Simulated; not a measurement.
# CoSi: alloying with Sn

Aim: let Sn take some of the Si sites of CoSi in small ordered cells, and find the energy of mixing, the volume and the gap against composition.

The COD entry's cell or inner coordinates are ideal or old and differ from later refinements, so a difference from it is no clean test against experiment.

Program: an electronic-structure code. Level of theory: DFT PBEsol, scalar-relativistic, plane waves, PAW. These are calculated values, not measurements.

1 further run of the same task is left out (set aside as unsound or not needed).

### Step 1. The system as given

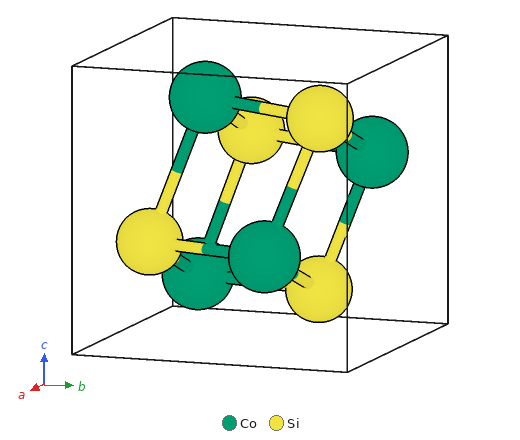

The starting structure, seen slightly off an axis (cobalt teal, silicon yellow).

As a file:

```cif
data_structure
_symmetry_space_group_name_H-M 'P2_13'
_symmetry_Int_Tables_number 198
_cell_length_a 4.3858
_cell_length_b 4.3858
_cell_length_c 4.3858
_cell_angle_alpha 90.000
_cell_angle_beta 90.000
_cell_angle_gamma 90.000
_cell_volume 84.36
loop_
_atom_site_label
_atom_site_type_symbol
_atom_site_symmetry_multiplicity
_atom_site_Wyckoff_symbol
_atom_site_fract_x
_atom_site_fract_y
_atom_site_fract_z
_atom_site_occupancy
Co1 Co 4 a 0.14564 0.14564 0.14564 1
Si1 Si 4 a 0.84333 0.84333 0.84333 1
```

This cell was relaxed beforehand with the same method: volume 10.55 Å³/atom, gap on the mesh none (metal).

### Step 2. A first look at the start (CoSn, the other end member)

Contents of input.yaml:

```yaml
crystal:
  lattice:
    - [4.7249180038, 0.0, 0.0]
    - [0.0, 4.7249180038, 0.0]
    - [0.0, 0.0, 4.7249180038]
  atoms:
    - { symbol: Co, position: [0.1456446743, 0.1456446743, 0.1456446743], spin: 3.0 }
    - { symbol: Co, position: [0.3543553257, 0.8543553257, 0.6456446743], spin: 3.0 }
    - { symbol: Co, position: [0.6456446743, 0.3543553257, 0.8543553257], spin: 3.0 }
    - { symbol: Co, position: [0.8543553257, 0.6456446743, 0.3543553257], spin: 3.0 }
    - { symbol: Sn, position: [0.8433288496, 0.8433288496, 0.8433288496] }
    - { symbol: Sn, position: [0.6566711504, 0.1566711504, 0.3433288496] }
    - { symbol: Sn, position: [0.3433288496, 0.6566711504, 0.1566711504] }
    - { symbol: Sn, position: [0.1566711504, 0.3433288496, 0.6566711504] }
basis:
  ecutwfc: 420
kpoints:
  mp_grid: { grid: [4, 4, 4] }
hamiltonian:
  xc: pbesol
scf:
  occupations: { method: gaussian, width: 0.1 }
  lower_state_search: "off"
output:
  forces: true
  stress: true
  eigenvalues: true
  populations: true
magnetization:
  spin_polarized: true
```

The run is started by

```bash
$ dft run input.yaml --threads 2 --pin off --max-ram 5120MiB --backend cpu --events-out ev --progress --plain --runs-dir out
```

Output (excerpt; [...] marks lines left out):

```text
Warning: RAYON_NUM_THREADS=2 ignored (pool sized by the plan → 2); use --threads N
[...]
Pseudopotentials: kind: paw
Pseudopotential: Co, paw, valence charge 17, recommended cutoff 420 eV (normal), Co.paw
Pseudopotential: Sn, paw, valence charge 14, recommended cutoff 420 eV (normal), Sn.paw
Functional definition: PBEsol
[...]
Crystal: 8 atoms, lattice volume = 105.483 Å³
Basis set: ecut = 420 eV, 2103 PW (Γ), exchange–correlation on 64×64×64 points (8 copies of the dense FFT grid, shifted against one another)
Bands: 82, of which v1, the nominal top of the filled ones, is band 62 counted from 1 (61 counted from 0)
Symmetry: 12 space group operations
Space group: P213 (ITA 198), of the structure as read, at distance tolerance 4.7e-5 Å
Magnetic group: BNS 198.9 (UNI 1511), of the structure as read, at distance tolerance 4.7e-5 Å
[...]
WARN: the starting moments were not kept: the SCF closed with an absolute magnetisation of 9.4e-6 μB, where they sum to 12 μB in size (4 sites). That is at most 0.1 of that sum. Measured as dr2_m measures the in/out step, that magnetisation stands 2.4e-11 eV from none, at or under the [...]
  atom   3  Co     0.06028347    -0.06028347    -0.06028347
  atom   4  Co    -0.06028347     0.06028347    -0.06028347
  atom   5  Sn    -0.20422047    -0.20422047    -0.20422047
  atom   6  Sn     0.20422047     0.20422047    -0.20422047
  atom   7  Sn    -0.20422047     0.20422047     0.20422047
  atom   8  Sn     0.20422047    -0.20422047     0.20422047
[...]
--- Stress (GPa, compression-positive) ---
       28.287201      -0.000000       0.000000
       -0.000000      28.287201       0.000000
        0.000000       0.000000      28.287201
  P = ⅓ Tr σ = 28.2872 GPa (282.872 kbar)
--- Band table (eV; the first three rows and the last of 22) ---
[...]
--- Löwdin populations: 8 sites ---
  site symbol       q [e]    m [muB]
     0     Co     16.7043    -0.0000
     1     Co     16.7043    -0.0000
     2     Co     16.7043    -0.0000
     3     Co     16.7043    -0.0000
     4     Sn     14.0734     0.0000
     5     Sn     14.0734     0.0000
     6     Sn     14.0734     0.0000
     7     Sn     14.0734     0.0000
  spilling = 0.007171 (of n_electrons = 124.000000)
```

Wall time 4.8 s (2 threads of AMD EPYC 9R45 (Zen 5), shared host); peak memory 0.56 GiB.

Per atom:

```tsv
atom	Löwdin electrons
Co1	16.70
Co2	16.70
Co3	16.70
Co4	16.70
Sn5	14.07
Sn6	14.07
Sn7	14.07
Sn8	14.07
```

The Löwdin counts miss 0.89 of the 124 electrons, which the atomic orbitals do not span, so they are no charges.

The probe gives pressure 28.3 GPa, largest force 0.35 eV/Å, gap on this mesh none (metal). Stress or forces are large, so a loose relaxation on a coarse mesh comes first.

### Step 3. A loose first relaxation (CoSn, the other end member)

Contents of input.yaml:

```yaml
crystal:
  lattice:
    - [4.7249180038, 0.0, 0.0]
    - [0.0, 4.7249180038, 0.0]
    - [0.0, 0.0, 4.7249180038]
  atoms:
    - { symbol: Co, position: [0.1456446743, 0.1456446743, 0.1456446743] }
    - { symbol: Co, position: [0.3543553257, 0.8543553257, 0.6456446743] }
    - { symbol: Co, position: [0.6456446743, 0.3543553257, 0.8543553257] }
    - { symbol: Co, position: [0.8543553257, 0.6456446743, 0.3543553257] }
    - { symbol: Sn, position: [0.8433288496, 0.8433288496, 0.8433288496] }
    - { symbol: Sn, position: [0.6566711504, 0.1566711504, 0.3433288496] }
    - { symbol: Sn, position: [0.3433288496, 0.6566711504, 0.1566711504] }
    - { symbol: Sn, position: [0.1566711504, 0.3433288496, 0.6566711504] }
basis:
  ecutwfc: 420
kpoints:
  mp_grid: { grid: [4, 4, 4] }
hamiltonian:
  xc: pbesol
scf:
  occupations: { method: gaussian, width: 0.1 }
output:
  forces: true
  stress: true
  eigenvalues: true
relax:
  adjacent_minimum: "off"
  f_tol: 0.05
  max_steps: 60
  cell: { stress_tol: 0.5 }
```

The run is started by

```bash
$ dft run input.yaml --threads 2 --pin off --max-ram 5120MiB --backend cpu --events-out ev --progress --plain --runs-dir out
```

Output:

```text
Warning: RAYON_NUM_THREADS=2 ignored (pool sized by the plan → 2); use --threads N
Engine: dft, x86_64-unknown-linux-gnu
[... 4 set-up lines as earlier in the session ...]
  exchange = pbesol_x
  correlation = pbesol_c
Crystal: 8 atoms, lattice volume = 105.483 Å³
Basis set: ecut = 420 eV, 2103 PW (Γ), exchange–correlation on 64×64×64 points (8 copies of the dense FFT grid, shifted against one another)
Bands: 75, of which v1, the nominal top of the filled ones, is band 62 counted from 1 (61 counted from 0)
[... 2 set-up lines as earlier in the session ...]
k-points: 11 of 64 (time reversal used)
Non-local potential: Co, projectors of the file, l = 0: 3, l = 1: 2, l = 2: 3, l = 3: 1
Non-local potential: Sn, projectors of the file, l = 0: 2, l = 1: 2, l = 2: 2, l = 3: 2
PAW form: soft (Blöchl's): semilocal exchange-correlation on the pseudo side does not see the compensation charge
PAW frozen core: Co, regenerated for the run's functional, and the local potential with it (the file was generated under x = pbe(κ = 0.804, μ = 0.2195149727645171), c = pbe(β = 0.06672455060314922))
PAW frozen core: Sn, regenerated for the run's functional, and the local potential with it (the file was generated under x = pbe(κ = 0.804, μ = 0.2195149727645171), c = pbe(β = 0.06672455060314922))
PAW one-centre angular grid: Co, 590 points (default); XC on 64 Gauss nodes
PAW one-centre angular grid: Sn, 590 points (default); XC on 64 Gauss nodes
Initial density: superposition of atomic densities (neutral atoms: chi_scale 0, normalization atom), corrected by the library's trained network
Initial wavefunctions: pseudopotential atomic-orbital guess
Functional: x = pbesol(κ = 0.804, μ = 0.12345679012345678), c = pbesol(β = 0.046)
SCF iter   1: F=—  HF=-44169.926947 eV  |F-HF|=—  |Δ(HF+E_count)|=         —  Δρ=1.92e-2  dr2=2.04e-1  ethr=1.77e-3  ⟨swp⟩=5.4  Hψ=3241  notcnv=0  defer=10
preconditioner: auto → Resta (q_TF=auto, 2.803 Å⁻¹)  ε∞=6.0  [insulator: Δε(μ)=0.224 eV  Ē_g=15.461 eV  σ=0.100 eV  W_gap=0.63  n_scr=32 (ndim 8)  ℏωp=34.7 eV  f_vac=0.000  D(μ)=1.67/eV (n_scr^D=6)  ε∞_Penn≈6.0]
SCF iter   2: F=—  HF=-44169.891799 eV  |F-HF|=—  |Δ(HF+E_count)|=   3.51e-2  Δρ=5.67e-3  dr2=2.01e-2  ethr=1.64e-4  ⟨swp⟩=2.1  Hψ=1064  notcnv=0  defer=53
SCF iter   3: F=—  HF=-44169.888256 eV  |F-HF|=—  |Δ(HF+E_count)|=   3.54e-3  Δρ=1.05e-3  dr2=1.07e-3  ethr=1.62e-5  ⟨swp⟩=2.5  Hψ=1106  notcnv=0  defer=53
SCF iter   4: F=—  HF=-44169.888093 eV  |F-HF|=—  |Δ(HF+E_count)|=   1.63e-4  Δρ=2.07e-4  dr2=2.85e-5  ethr=8.64e-7  ⟨swp⟩=2.0  Hψ=1017  notcnv=0  defer=53
SCF iter   5: F=—  HF=-44169.888278 eV  |F-HF|=—  |Δ(HF+E_count)|=   1.85e-4  Δρ=6.31e-5  dr2=3.75e-6  ethr=2.30e-8  ⟨swp⟩=2.3  Hψ=1352  notcnv=0  defer=53
SCF iter   6: F=—  HF=-44169.888276 eV  |F-HF|=—  |Δ(HF+E_count)|=   1.68e-6  Δρ=1.46e-5  dr2=1.73e-7  ethr=3.03e-9  ⟨swp⟩=2.1  Hψ=1257  notcnv=0  defer=53
SCF iter   7: F=-44169.888276 eV  HF=-44169.888276 eV  |F-HF|=2.45e-8  |Δ(HF+E_count)|=   2.28e-8  Δρ=5.74e-6  dr2=2.75e-8  ethr=8.06e-11  ⟨swp⟩=9.4  Hψ=3753  notcnv=0
SCF 1 converged in 7 iterations: F = -44169.888276 eV  dr2 = 2.75e-8
relax step   1: F+E_penalty+E_count = -44169.88827617 eV  Δ(F+E_penalty+E_count) = +0.000e0 eV  max|allowed force component| = 2.042e-1 eV/Å  Δτ_max = 0.0000 Å  P = +28.287 GPa  Ω = 105.483 Å³  (7 SCF iters, dr2 threshold 1.00e-7 eV, accepted)
[... 14 lines left out ...]
relax step   2: F+E_penalty+E_count = -44171.03773477 eV  Δ(F+E_penalty+E_count) = -1.149e0 eV  max|allowed force component| = 4.497e-2 eV/Å  Δτ_max = 0.0299 Å  P = -2.018 GPa  Ω = 121.841 Å³  energy of the carried Pulay correction = -1.802e-2 eV  (7 SCF iters, dr2 threshold 8.00e-7 eV, accepted)
[... 24 lines left out ...]
relax step   4: F+E_penalty+E_count = -44171.07496948 eV  Δ(F+E_penalty+E_count) = -2.640e-2 eV  max|allowed force component| = 3.351e-2 eV/Å  Δτ_max = 0.0000 Å  P = -0.128 GPa  Ω = 120.655 Å³  stress off target by 1.28e-1 GPa  SCF on the basis re-selected at this cell (its energy is not comparable with the rows above)  (6 SCF iters)
[... 1 line left out ...]
SCF converged after 6 iterations
Free energy (F): -44171.074969 eV
Harris-Foulkes:  -44171.074969 eV  (|F-HF|=5.06e-9)
Internal energy: -44171.062496 eV  (E = F + TS)
E sigma→0 (E₀):  -44171.068733 eV
Entropy (-TS):   -0.012473 eV (-1.559 meV/atom)
Fermi energy:    16.940245 eV
--- Per-component energies (eV) ---
  E_band       = -1040.335927
  E_kinetic    = 2584.434893
  E_local      = -15160.537220  (includes V_loc(G=0)·N_el)
  E_nonlocal   = 1735.028838
  E_hartree    = 7216.877352
  E_xc         = -2148.758171
  E_vxc        = -1208.201449  (∫ρ·V_xc dr)
  E_paw        = -22225.010736  (= ΣΔE_a)
  E_vpaw       = -3424.808136  (= ΣTr[D̂ρ^β])
  E_aug_tail   = 0.000282  (compensation charges beyond the density's cutoff)
  E_ewald      = -16174.990770
  E_core_change = 1.893036  (= ΣΔE_core)
  E_smearing   = -0.012473  (= −TS)
  E_closure    = 0.000000  (closes the sum)
  Σ components = -44171.074969   (vs F -44171.074969, Δ=0.00e0)
--- Forces (eV/Å), atoms counted from 1 ---
  atom   1  Co    -0.01068652    -0.01068652    -0.01068652
  atom   2  Co     0.01068652     0.01068652    -0.01068652
  atom   3  Co    -0.01068652     0.01068652     0.01068652
  atom   4  Co     0.01068652    -0.01068652     0.01068652
  atom   5  Sn    -0.03350887    -0.03350887    -0.03350887
  atom   6  Sn     0.03350887     0.03350887    -0.03350887
  atom   7  Sn    -0.03350887     0.03350887     0.03350887
  atom   8  Sn     0.03350887    -0.03350887     0.03350887
  max |Σ_I F_I| component: 4.16e-17 eV/Å
--- Stress (GPa, compression-positive) ---
       -0.127559       0.000000       0.000000
        0.000000      -0.127559       0.000000
        0.000000       0.000000      -0.127559
  P = ⅓ Tr σ = -0.1276 GPa (-1.276 kbar)
--- Band table (eV; the first three rows and the last of 11) ---
[... 4 lines left out ...]
--- Relaxed structure (3 steps of the walk, 3 accepted, 1 SCFs on fresh bases) ---
  F+E_penalty+E_count = -44171.07496948 eV   max|allowed force component| = 3.351e-2 eV/Å   (the final SCF, on the basis selected at the relaxed cell)
  cell:  # Å, volume = 120.6552 Å³
    - [4.94138518312775, 4.237045877651919e-33, -4.622231866529366e-33]
    - [6.483964146103694e-33, 4.94138518312775, 8.024708101613482e-35]
    - [-4.622231866529366e-33, 8.024708101613482e-35, 4.94138518312775]
  atoms:
    - { symbol: Co, position: [0.14369592246308954, 0.14369592246308954, 0.14369592246308954] }
    - { symbol: Co, position: [0.35630407753691046, 0.8563040775369105, 0.6436959224630896] }
    - { symbol: Co, position: [0.6436959224630896, 0.35630407753691046, 0.8563040775369105] }
    - { symbol: Co, position: [0.8563040775369105, 0.6436959224630896, 0.35630407753691046] }
    - { symbol: Sn, position: [0.8394959057088401, 0.8394959057088401, 0.8394959057088401] }
    - { symbol: Sn, position: [0.66050409429116, 0.16050409429115992, 0.33949590570884003] }
    - { symbol: Sn, position: [0.33949590570884003, 0.66050409429116, 0.16050409429115992] }
    - { symbol: Sn, position: [0.16050409429115992, 0.33949590570884003, 0.66050409429116] }
```

Wall time 6.4 s (2 threads of AMD EPYC 9R45 (Zen 5), shared host); peak memory 0.53 GiB.

Step by step:

```csv
step,energy from step 1 (eV/cell),largest force component (eV/Å),pressure (GPa),volume (Å³)
1,0.0000,0.2042,28.29,105.48
2,-1.1495,0.0450,-2.02,121.84
3,-1.1603,0.0312,-0.47,120.66
4,-1.1867,0.0335,-0.13,120.66
```

Step 1 is the start. Step 4 repeats the geometry before it on a plane-wave basis chosen anew for that cell, so its energy need not be comparable with the rows above.

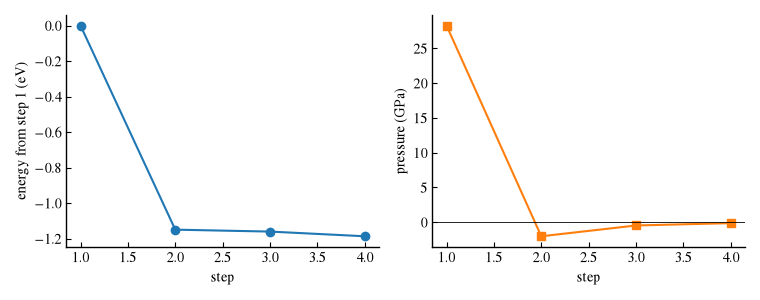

Energy and pressure along the relaxation.

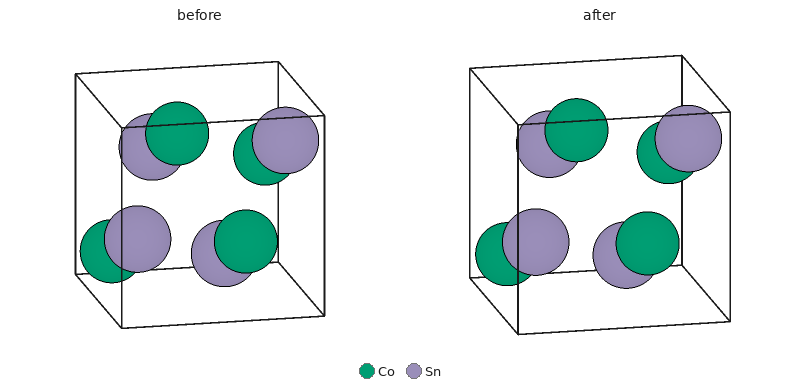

The structure before (left) and after (right) the relaxation, drawn at the same scale.

|  | before | after | change |
| --- | --- | --- | --- |
| a (Å) | 4.725 | 4.941 | +4.6 % |
| b (Å) | 4.725 | 4.941 | +4.6 % |
| c (Å) | 4.725 | 4.941 | +4.6 % |
| volume (Å³/atom) | 13.19 | 15.08 | +14.4 % |
| shortest distance (Å) | 2.474 | 2.578 | +4.2 % |
| space group (0.01 Å) | P2_13 | P2_13 | same |

Forces and stress were held to the start's 12 operations: a distortion of lower symmetry was not tested.

[end of part 1 of 4]
